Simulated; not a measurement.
## I_N (0) in a 54-atom cell of GaN (F-43m)

One charge state (0) of a substitutional impurity in GaN (F-43m), run in a cell of 54 host atoms with 1 N taken out and 1 I put in.

Program: an electronic-structure code. Level of theory: plane-wave PAW DFT, r2SCAN; relaxation and single points of a defect supercell. Results are calculated unless marked as measured.

## Step 1: Starting point

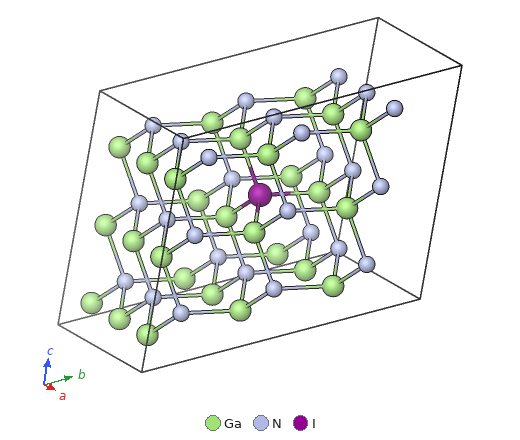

The starting structure, seen slightly off an axis (gallium green, nitrogen light blue, iodine purple).

The cell holds 54 atoms: 27 Ga, 26 N and 1 I. Its edges and angles: a = 9.542 Å, b = 9.542 Å, c = 9.542 Å, α = 60.0°, β = 60.0°, γ = 60.0°. It derives from GaN (space group F-43m). Nearest the centre at fractional (0.417, 0.417, 0.417): I28 at 0.00 Å, Ga29 at 1.95 Å, Ga45 at 1.95 Å, Ga33 at 1.95 Å, Ga27 at 1.95 Å, N46 at 3.18 Å, N34 at 3.18 Å, N16 at 3.18 Å.

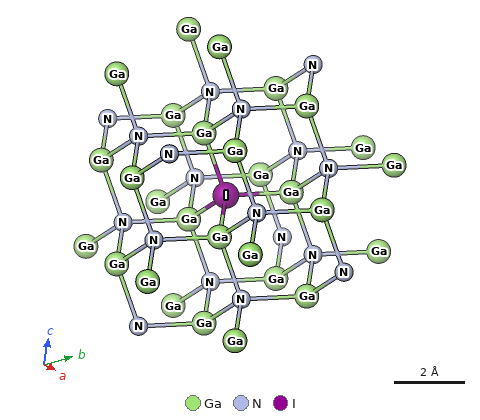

The atoms within 5 Å of the centre.

Structure file:

```xyz
54
Lattice="0.0000 6.7473 6.7473 6.7473 0.0000 6.7473 6.7473 6.7473 0.0000" Properties=species:S:1:pos:R:3 pbc="T T T"
Ga    0.0000    0.0000    0.0000
N     1.1245    1.1245    1.1245
Ga    2.2491    2.2491    0.0000
N     3.3736    3.3736    1.1245
Ga    4.4982    4.4982    0.0000
N     5.6227    5.6227    1.1245
Ga    2.2491    0.0000    2.2491
N     3.3736    1.1245    3.3736
Ga    4.4982    2.2491    2.2491
N     5.6227    3.3736    3.3736
Ga    6.7473    4.4982    2.2491
N     7.8718    5.6227    3.3736
Ga    4.4982    0.0000    4.4982
N     5.6227    1.1245    5.6227
Ga    6.7473    2.2491    4.4982
N     7.8718    3.3736    5.6227
Ga    8.9964    4.4982    4.4982
N    10.1209    5.6227    5.6227
Ga    0.0000    2.2491    2.2491
N     1.1245    3.3736    3.3736
Ga    2.2491    4.4982    2.2491
N     3.3736    5.6227    3.3736
Ga    4.4982    6.7473    2.2491
N     5.6227    7.8718    3.3736
Ga    2.2491    2.2491    4.4982
N     3.3736    3.3736    5.6227
Ga    4.4982    4.4982    4.4982
I     5.6227    5.6227    5.6227
Ga    6.7473    6.7473    4.4982
N     7.8718    7.8718    5.6227
Ga    4.4982    2.2491    6.7473
N     5.6227    3.3736    7.8718
Ga    6.7473    4.4982    6.7473
N     7.8718    5.6227    7.8718
Ga    8.9964    6.7473    6.7473
N    10.1209    7.8718    7.8718
Ga    0.0000    4.4982    4.4982
N     1.1245    5.6227    5.6227
Ga    2.2491    6.7473    4.4982
N     3.3736    7.8718    5.6227
Ga    4.4982    8.9964    4.4982
N     5.6227   10.1209    5.6227
Ga    2.2491    4.4982    6.7473
N     3.3736    5.6227    7.8718
Ga    4.4982    6.7473    6.7473
N     5.6227    7.8718    7.8718
Ga    6.7473    8.9964    6.7473
N     7.8718   10.1209    7.8718
Ga    4.4982    4.4982    8.9964
N     5.6227    5.6227   10.1209
Ga    6.7473    6.7473    8.9964
N     7.8718    7.8718   10.1209
Ga    8.9964    8.9964    8.9964
N    10.1209   10.1209   10.1209
```

Screening for the image-charge correction: ε∞ = 6.00, ε0 = 10.56, computed on the host (DFPT, PBEsol, on the r2SCAN cell), and a cell off the functional's own equilibrium shifts the ionic part.

The cell's shortest repeat is 9.5 Å.

The run is spin-polarised, with the moment locked to 2 μB.

## Step 2: Geometry, r2SCAN

Random displacements of about 0.05 Å break the site symmetry at the start, so that the relaxation can reach a distorted minimum if there is one. Forces are taken on a 2×2×2 shifted mesh. The moment is locked at 2 μB to get this spin state; other moments, where tried, are runs of their own.

Contents of q0_M2.relax/input.yaml:

```yaml
crystal:
  lattice:
    - [0.0, 6.74729083, 6.74729083]
    - [6.74729083, 0.0, 6.74729083]
    - [6.74729083, 6.74729083, 0.0]
  atoms:
    - { symbol: Ga, position: [0.0, 0.0, 0.0] }
    - { symbol: "N", position: [0.08333333, 0.08333333, 0.08333333] }
    - { symbol: Ga, position: [0.0, 0.0, 0.33333333] }
    - { symbol: "N", position: [0.08333333, 0.08333333, 0.41666667] }
    - { symbol: Ga, position: [0.0, 0.0, 0.66666667] }
    - { symbol: "N", position: [0.08333333, 0.08333333, 0.75] }
    - { symbol: Ga, position: [0.0, 0.33333333, 0.0] }
    - { symbol: "N", position: [0.08333333, 0.41666667, 0.08333333] }
    - { symbol: Ga, position: [0.0, 0.33333333, 0.33333333] }
    - { symbol: "N", position: [0.08333333, 0.41666667, 0.41666667] }
    - { symbol: Ga, position: [0.0, 0.33333333, 0.66666667] }
    - { symbol: "N", position: [0.08333333, 0.41666667, 0.75] }
    - { symbol: Ga, position: [0.0, 0.66666667, 0.0] }
    - { symbol: "N", position: [0.08333333, 0.75, 0.08333333] }
    - { symbol: Ga, position: [0.0, 0.66666667, 0.33333333] }
    - { symbol: "N", position: [0.08333333, 0.75, 0.41666667] }
    - { symbol: Ga, position: [0.0, 0.66666667, 0.66666667] }
    - { symbol: "N", position: [0.08333333, 0.75, 0.75] }
    - { symbol: Ga, position: [0.33333333, 0.0, 0.0] }
    - { symbol: "N", position: [0.41666667, 0.08333333, 0.08333333] }
    - { symbol: Ga, position: [0.33333333, 0.0, 0.33333333] }
    - { symbol: "N", position: [0.41666667, 0.08333333, 0.41666667] }
    - { symbol: Ga, position: [0.33333333, 0.0, 0.66666667] }
    - { symbol: "N", position: [0.41666667, 0.08333333, 0.75] }
    - { symbol: Ga, position: [0.33333333, 0.33333333, 0.0] }
    - { symbol: "N", position: [0.41666667, 0.41666667, 0.08333333] }
    - { symbol: Ga, position: [0.33333333, 0.33333333, 0.33333333] }
    - { symbol: I, position: [0.41666667, 0.41666667, 0.41666667] }
    - { symbol: Ga, position: [0.33333333, 0.33333333, 0.66666667] }
    - { symbol: "N", position: [0.41666667, 0.41666667, 0.75] }
    - { symbol: Ga, position: [0.33333333, 0.66666667, 0.0] }
    - { symbol: "N", position: [0.41666667, 0.75, 0.08333333] }
    - { symbol: Ga, position: [0.33333333, 0.66666667, 0.33333333] }
    - { symbol: "N", position: [0.41666667, 0.75, 0.41666667] }
    - { symbol: Ga, position: [0.33333333, 0.66666667, 0.66666667] }
    - { symbol: "N", position: [0.41666667, 0.75, 0.75] }
    - { symbol: Ga, position: [0.66666667, 0.0, 0.0] }
    - { symbol: "N", position: [0.75, 0.08333333, 0.08333333] }
    - { symbol: Ga, position: [0.66666667, 0.0, 0.33333333] }
    - { symbol: "N", position: [0.75, 0.08333333, 0.41666667] }
    - { symbol: Ga, position: [0.66666667, 0.0, 0.66666667] }
    - { symbol: "N", position: [0.75, 0.08333333, 0.75] }
    - { symbol: Ga, position: [0.66666667, 0.33333333, 0.0] }
    - { symbol: "N", position: [0.75, 0.41666667, 0.08333333] }
    - { symbol: Ga, position: [0.66666667, 0.33333333, 0.33333333] }
    - { symbol: "N", position: [0.75, 0.41666667, 0.41666667] }
    - { symbol: Ga, position: [0.66666667, 0.33333333, 0.66666667] }
    - { symbol: "N", position: [0.75, 0.41666667, 0.75] }
    - { symbol: Ga, position: [0.66666667, 0.66666667, 0.0] }
    - { symbol: "N", position: [0.75, 0.75, 0.08333333] }
    - { symbol: Ga, position: [0.66666667, 0.66666667, 0.33333333] }
    - { symbol: "N", position: [0.75, 0.75, 0.41666667] }
    - { symbol: Ga, position: [0.66666667, 0.66666667, 0.66666667] }
    - { symbol: "N", position: [0.75, 0.75, 0.75] }
  host:
    repeats: [3, 3, 3]
    atoms:
      - { symbol: Ga, position: [0.0, 0.0, 0.0] }
      - { symbol: "N", position: [0.25, 0.25, 0.25] }
basis:
  ecutwfc: 500
  xc_grid: 2
hamiltonian:
  xc: r2scan
  pseudopotentials: { kind: paw, paw: { folder: soft_1 } }
kpoints:
  mp_grid: { grid: [2, 2, 2], shift: [0.5, 0.5, 0.5] }
magnetization:
  spin_polarized: true
  initial_magnetization: 2
  spin_locking: { lock_magnetization: hard }
scf:
  occupations: { method: fixed }
  max_iter: 80
output:
  forces: true
  charged_corrections:
    epsilon: 6.0
    static_epsilon: 10.56
    defect_position: [0.416667, 0.416667, 0.416667]
relax:
  f_tol: 0.02
  max_steps: 80
  random_displacement: { amplitude: 0.05, seed: 4701 }
checkpoint:
  write: "../q0_M2.relax.run"
  compress: false
  write_wavefunctions: true
  write_every: 100000
```

Run with:

```console
> dft run input.yaml --threads 4 --pin off --max-ram 15073MiB --backend cpu --events-out ev --progress --plain --runs-dir out
```

Numbers of over 12 decimals in the logs are rounded to 6 here.

Output:

```text
[... repeated set-up lines and file paths are left out, and long positions are rounded to six places ...]
Warning: This run holds its total moment fixed (magnetization.spin_locking.lock_magnetization: hard) and mixes its density by anderson or broyden (scf.mixing.algorithm, typed or taken by auto). [...]
Engine: dft, aarch64-unknown-linux-gnu
Pseudopotentials: kind: paw
Pseudopotential: Ga, paw, valence charge 13, recommended cutoff 500 eV (meta_gga), soft_1/Ga.paw
Pseudopotential: N, paw, valence charge 5, recommended cutoff 500 eV (meta_gga), soft_1/N.paw
Pseudopotential: I, paw, valence charge 17, recommended cutoff 500 eV (meta_gga), soft_1/I.paw
Functional definition: r2SCAN
  parameter k0 = 0.174
  parameter k1 = 0.065
  parameter a1 = 4.9479
  exchange = r2scan_x(k0 = k0, k1 = k1, a1 = a1)
  correlation = r2scan_c
Crystal: 54 atoms, lattice volume = 614.353 Å³
Basis set: ecut = 500 eV, 15593 PW (Γ), exchange–correlation on 144×144×144 points (8 copies of the dense FFT grid, shifted against one another)
Bands: 304, of which v1, the nominal top of the filled ones, is band 249 counted from 1 (248 counted from 0)
Symmetry: 1 space group operations
k-points: 4 of 8 (time reversal used)
Non-local potential: Ga, projectors of the file, l = 0: 2, l = 1: 2, l = 2: 3, l = 3: 1
Non-local potential: N, projectors of the file, l = 0: 2, l = 1: 2, l = 2: 1
Non-local potential: I, projectors of the file, l = 0: 2, l = 1: 2, l = 2: 2, l = 3: 1
PAW form: soft (Blöchl's): semilocal exchange-correlation on the pseudo side does not see the compensation charge
PAW frozen core: Ga, regenerated for the run's functional (the file was generated under x = pbe(κ = 0.804, μ = 0.219515), c = pbe(β = 0.066725))
PAW frozen core: N, regenerated for the run's functional (the file was generated under x = pbe(κ = 0.804, μ = 0.219515), c = pbe(β = 0.066725))
PAW frozen core: I, regenerated for the run's functional (the file was generated under x = pbe(κ = 0.804, μ = 0.219515), c = pbe(β = 0.066725))
PAW one-centre angular grid: Ga, 590 points (default); XC on 160 Gauss nodes
PAW one-centre angular grid: N, 302 points (default); XC on 160 Gauss nodes
PAW one-centre angular grid: I, 590 points (default); XC on 160 Gauss nodes
Initial density: superposition of atomic densities (chi_scale 0.1, normalization cell, long waves kept (reshape's long-wave potential 0.13 eV rms))
Starting moments: Σ|m| = 2 μB on 54 of 54 sites
Initial wavefunctions: pseudopotential atomic-orbital guess
Functional: x = r2scan, c = r2scan; τ floored in thin density (d = 2e-4 eV/Å³)
SCF iter   1: F=—  HF=-119891.092152 eV  |F-HF|=—  |Δ(HF+E_count)|=         —  Δρ=5.94e-2 (↑5.47e-2 ↓5.94e-2)  dr2=6.96e1  dr2_τ=1.93e0  dr2_m=8.75e-2  M=2.000 μB ∫|m|=2.009 μB  β_m=1.20  ethr=3.10e-3  ⟨swp⟩=5.0  Hψ=8464  notcnv=0  defer=406
preconditioner: auto → Resta (q_TF=auto, 2.634 Å⁻¹)  ε∞=4.4  [insulator: Δε(μ)=0.102 eV  Ē_g=17.969 eV  n_scr=180 (ndim 8)  ℏωp=33.1 eV  f_vac=0.000  ε∞_Penn≈4.4]
spin=Collinear: Resta preconditioning applied to the charge; magnetization (m = ρ↑ − ρ↓) channel mixes plain (no charge-response kernel on spin).
SCF iter   2: F=—  HF=-119880.108125 eV  |F-HF|=—  |Δ(HF+E_count)|=    1.10e1  Δρ=3.63e-2 (↑3.63e-2 ↓3.54e-2)  dr2=2.41e1  dr2_τ=1.00e-1  dr2_m=2.91e-3  M=2.000 μB ∫|m|=2.049 μB  β_m=1.20  ethr=3.10e-3  ⟨swp⟩=3.0  Hψ=3999  notcnv=0  defer=409  κ⁻¹=1.0e0(r=1)
SCF iter   3: F=—  HF=-119878.268203 eV  |F-HF|=—  |Δ(HF+E_count)|=    1.84e0  Δρ=1.72e-2 (↑1.72e-2 ↓1.72e-2)  dr2=3.87e0  dr2_τ=2.40e-2  dr2_m=1.78e-2  M=2.000 μB ∫|m|=2.072 μB  β_m=1.20  ethr=3.10e-3  ⟨swp⟩=3.4  Hψ=3792  notcnv=0  defer=417  κ⁻¹=7.9e-2(r=2)
SCF iter   4: F=—  HF=-119878.303645 eV  |F-HF|=—  |Δ(HF+E_count)|=   3.54e-2  Δρ=1.09e-2 (↑1.09e-2 ↓1.08e-2)  dr2=1.67e0  dr2_τ=1.23e-2  dr2_m=1.92e-3  M=2.000 μB ∫|m|=2.068 μB  β_m=1.20  ethr=7.78e-4  ⟨swp⟩=2.9  Hψ=4006  notcnv=0  defer=423  κ⁻¹=1.2e-2(r=3)
SCF iter   5: F=—  HF=-119878.222334 eV  |F-HF|=—  |Δ(HF+E_count)|=   8.13e-2  Δρ=2.37e-3 (↑2.37e-3 ↓2.20e-3)  dr2=7.28e-2  dr2_τ=6.67e-4  dr2_m=5.44e-3  M=2.000 μB ∫|m|=2.074 μB  β_m=1.20  ethr=3.35e-4  ⟨swp⟩=3.5  Hψ=4040  notcnv=0  defer=424  κ⁻¹=1.4e-3(r=4)
SCF iter   6: F=—  HF=-119878.258598 eV  |F-HF|=—  |Δ(HF+E_count)|=   3.63e-2  Δρ=1.86e-3 (↑1.75e-3 ↓1.86e-3)  dr2=3.68e-2  dr2_τ=2.38e-4  dr2_m=2.82e-4  M=2.000 μB ∫|m|=2.061 μB  β_m=1.20  ethr=1.46e-5  ⟨swp⟩=3.6  Hψ=4284  notcnv=0  defer=424  κ⁻¹=3.5e-4(r=5)
SCF iter   7: F=—  HF=-119878.283460 eV  |F-HF|=—  |Δ(HF+E_count)|=   2.49e-2  Δρ=1.02e-3 (↑1.02e-3 ↓9.79e-4)  dr2=1.07e-2  dr2_τ=6.30e-5  dr2_m=1.57e-4  M=2.000 μB ∫|m|=2.057 μB  β_m=1.20  ethr=7.39e-6  ⟨swp⟩=3.8  Hψ=4036  notcnv=0  defer=424  κ⁻¹=1.2e-4(r=6)
SCF iter   8: F=—  HF=-119878.290519 eV  |F-HF|=—  |Δ(HF+E_count)|=   7.06e-3  Δρ=2.77e-4 (↑2.77e-4 ↓2.67e-4)  dr2=1.17e-3  dr2_τ=6.89e-6  dr2_m=3.62e-5  M=2.000 μB ∫|m|=2.057 μB  β_m=1.20  ethr=2.15e-6  ⟨swp⟩=2.4  Hψ=4004  notcnv=0  defer=424  κ⁻¹=3.0e-5(r=7)
SCF iter   9: F=—  HF=-119878.290446 eV  |F-HF|=—  |Δ(HF+E_count)|=   7.25e-5  Δρ=1.27e-4 (↑1.20e-4 ↓1.27e-4)  dr2=2.18e-4  dr2_τ=1.53e-6  dr2_m=3.36e-6  M=2.000 μB ∫|m|=2.058 μB  β_m=1.20  ethr=2.35e-7  ⟨swp⟩=2.6  Hψ=4485  notcnv=0  defer=424  κ⁻¹=5.9e-6(r=8)
[...]
relax step   9: F+E_penalty+E_count = -119895.78433462 eV  Δ(F+E_penalty+E_count) = +9.848e-3 eV  max|allowed force component| = 4.154e-1 eV/Å  Δτ_max = 0.0983 Å  (7 SCF iters, dr2 threshold 1.00e-4 eV, rejected (line search))
relax step  10: F+E_penalty+E_count = -119895.83274604 eV  Δ(F+E_penalty+E_count) = -3.856e-2 eV  max|allowed force component| = 2.606e-1 eV/Å  Δτ_max = 0.0491 Å  (11 SCF iters, accepted)
relax step  11: F+E_penalty+E_count = -119895.84401095 eV  Δ(F+E_penalty+E_count) = -1.126e-2 eV  max|allowed force component| = 6.532e-2 eV/Å  Δτ_max = 0.0206 Å  (6 SCF iters, dr2 threshold 2.93e-5 eV, accepted)
relax step  12: F+E_penalty+E_count = -119895.84573762 eV  Δ(F+E_penalty+E_count) = -1.727e-3 eV  max|allowed force component| = 2.010e-2 eV/Å  Δτ_max = 0.0094 Å  (8 SCF iters, accepted)
[...]
relax step  13: F+E_penalty+E_count = -119895.84589760 eV  Δ(F+E_penalty+E_count) = -1.600e-4 eV  max|allowed force component| = 9.911e-3 eV/Å  Δτ_max = 0.0023 Å  (7 SCF iters, accepted)
NSCF: frozen V_eff on 4 k-points
the band table was solved once a step of the walk had ended and its energy, with any forces and stress, was formed, with the checks that follow a solve (9505 applications of the Hamiltonian). They found nothing against the state; [...]
iter 1 solved again at ethr=2.96e-12 eV; its pass at ethr=3.10e-3 eV (dr2=1.47e-8 eV) is discarded
SCF iter   1: F=—  HF=-119895.845898 eV  |F-HF|=—  |Δ(HF+E_count)|=         —  Δρ=8.57e-7 (↑8.57e-7 ↓8.25e-7)  dr2=1.47e-8  dr2_τ=6.94e-11  dr2_m=3.44e-10  M=2.000 μB ∫|m|=2.164 μB  β_m=1.20  ethr=2.96e-12  ⟨swp⟩=2.2  Hψ=8716  notcnv=0
SCF iter   2: F=-119895.845898 eV  HF=-119895.845898 eV  |F-HF|=7.80e-9  |Δ(HF+E_count)|=   8.34e-9  Δρ=5.82e-7 (↑5.74e-7 ↓5.82e-7)  dr2=7.81e-9  dr2_τ=3.10e-11  dr2_m=1.57e-11  M=2.000 μB ∫|m|=2.164 μB  ethr=2.96e-12  ⟨swp⟩=2.5  Hψ=4464  notcnv=0
SCF 14 converged in 2 iterations: F = -119895.845898 eV  dr2 = 7.81e-9
NSCF: frozen V_eff on 4 k-points
the band table was solved once a step of the walk had ended and its energy, with any forces and stress, was formed, with the checks that follow a solve (7268 applications of the Hamiltonian). They found nothing against the state; [...]
SCF converged after 2 iterations
Stability not checked: this state was not tested for a lower state beside it, because the mixer in use, unlike msr1, does not test its closes by its own steps (another_mixer; see scf.mixing.algorithm and scf.lower_state_search)
Magnetization: 2.0000 μB (250.0000 up, 248.0000 down)
Absolute magnetization: 2.1757 μB (∫|ρ↑−ρ↓|, with the PAW one-centre terms)
Spin contamination: 0.0071 ħ² per cell (⟨S²⟩ above its minimum at these occupations)
Per-site moments (μB) at R_I (Å): [(0.00164736, 0.797590), (0.043516, 0.795876), (0.00740891, 0.795464), [... 51 left out ...]
Free energy (F): -119895.845898 eV
Harris-Foulkes:  -119895.845898 eV  (|F-HF|=7.80e-9)
Internal energy: -119895.845898 eV  (E = F + TS)
E sigma→0 (E₀):  -119895.845898 eV
Fermi energy:    12.870537 (↑ 12.995774, ↓ 10.021444) eV
--- Per-component energies (eV) ---
  E_band       = -493.167869
  E_kinetic    = 6563.436446
  E_local      = -39144.594033  (includes V_loc(G=0)·N_el)
  E_nonlocal   = -1348.515745
  E_hartree    = 24792.492854
  E_xc         = -3186.278145
  E_vxc        = -3838.881020  (∫ρ·V_xc dr)
  E_paw        = -62490.218225  (= ΣΔE_a)
  E_vpaw       = -12518.771077  (= ΣTr[D̂ρ^β])
  E_aug_tail   = -0.000049  (compensation charges beyond the density's cutoff)
  E_vtau       = 209.171719  (kinetic-family band-sum trace: ∫τ·v_τ [+ j·A + Jᵃ·Aᵃ] dr)
  E_ewald      = -45063.840642
  E_core_change = -18.328359  (= ΣΔE_core)
  E_smearing   = -0.000000  (= −TS)
  E_closure    = 0.000000  (closes the sum)
  Σ components = -119895.845898   (vs F -119895.845898, Δ=0.00e0)
--- Forces (eV/Å), atoms counted from 1 ---
  atom   1  Ga     0.00187826     0.00063825    -0.00149640
  atom   2  N      0.00053375     0.00259482     0.00222117
  [... 9 atoms left out ...]
  atom  12  N      0.00239875     0.00017478    -0.00150990
  [... 3 atoms left out ...]
  atom  16  N      0.00039265    -0.00157378     0.00008337
  [... 10 atoms left out ...]
  atom  27  Ga    -0.00059280    -0.00443882    -0.00204927
  atom  28  I     -0.00083699     0.00289825     0.00990795
  atom  29  Ga    -0.00074045     0.00036843     0.00518992
  atom  30  N     -0.00249992    -0.00044782     0.00211309
  [... 2 atoms left out ...]
  atom  33  Ga     0.00032871     0.00717626     0.00343052
  atom  34  N     -0.00282259    -0.00076283    -0.00007717
  [... 10 atoms left out ...]
  atom  45  Ga     0.00422503    -0.00466483    -0.00176258
  atom  46  N      0.00001344     0.00134965     0.00081005
  [... 8 atoms left out ...]
  max |Σ_I F_I| component: 1.47e-3 eV/Å
--- Band table (eV; the first three rows and the last of 8) ---
  k-point 0 ↑: bands = ["-36.1652", "-36.1537", "-36.1288", "-36.1264", [... 296 left out ...] "19.7093", "19.9881", "20.0988", "20.3223"]
  k-point 1 ↑: bands = ["-36.1652", "-36.1537", "-36.1288", "-36.1264", [... 296 left out ...] "19.3768", "19.6823", "19.7487", "19.8798"]
  [... further k-points left out ...]
--- Relaxed structure (13 steps of the walk, 11 accepted, 0 SCFs on fresh bases) ---
  F+E_penalty+E_count = -119895.84589760 eV   max|allowed force component| = 9.911e-3 eV/Å
  atoms:
    - { symbol: Ga, position: [-7.458344786102507e-5, -0.000390, -0.000129] }
    - { symbol: N, position: [0.087282, 0.079986, 0.080264] }
    [... 9 atoms left out ...]
    - { symbol: N, position: [0.077220, 0.417515, 0.755580] }
    [... 3 atoms left out ...]
    - { symbol: N, position: [0.077209, 0.755291, 0.417808] }
    [... 10 atoms left out ...]
    - { symbol: Ga, position: [0.301817, 0.304816, 0.305106] }
    - { symbol: I, position: [0.427081, 0.406286, 0.406682] }
    - { symbol: Ga, position: [0.313925, 0.316421, 0.723103] }
    - { symbol: N, position: [0.417081, 0.417496, 0.755610] }
    [... 2 atoms left out ...]
    - { symbol: Ga, position: [0.313928, 0.722742, 0.316707] }
    - { symbol: N, position: [0.417085, 0.755302, 0.417768] }
    [... 10 atoms left out ...]
    - { symbol: Ga, position: [0.755619, 0.304840, 0.305142] }
    - { symbol: N, position: [0.751722, 0.422138, 0.422418] }
    [... 8 atoms left out ...]
```

Elapsed: 26 min, on 4 threads of Arm Neoverse V2, shared host; peak memory 6.3 GiB; 1.7 h of CPU time.

[end of part 1 of 2]

[Logs are printed without paths, hosts, clocks, repeated set-up lines and the standing remarks that a program may print on its own settings, such as how far it seeks lower states.]

[Hosts, paths, dates, database ids (printed as entryN), source tags and the programs' standing remarks are cut or masked in the printed files.]

[A defect's name tells the site on which it was built; relaxed atoms can leave that site.]

[For some hosts the program warned that the k-mesh of the response run may be too coarse for force constants and the static dielectric constant; such warnings are not shown here.]
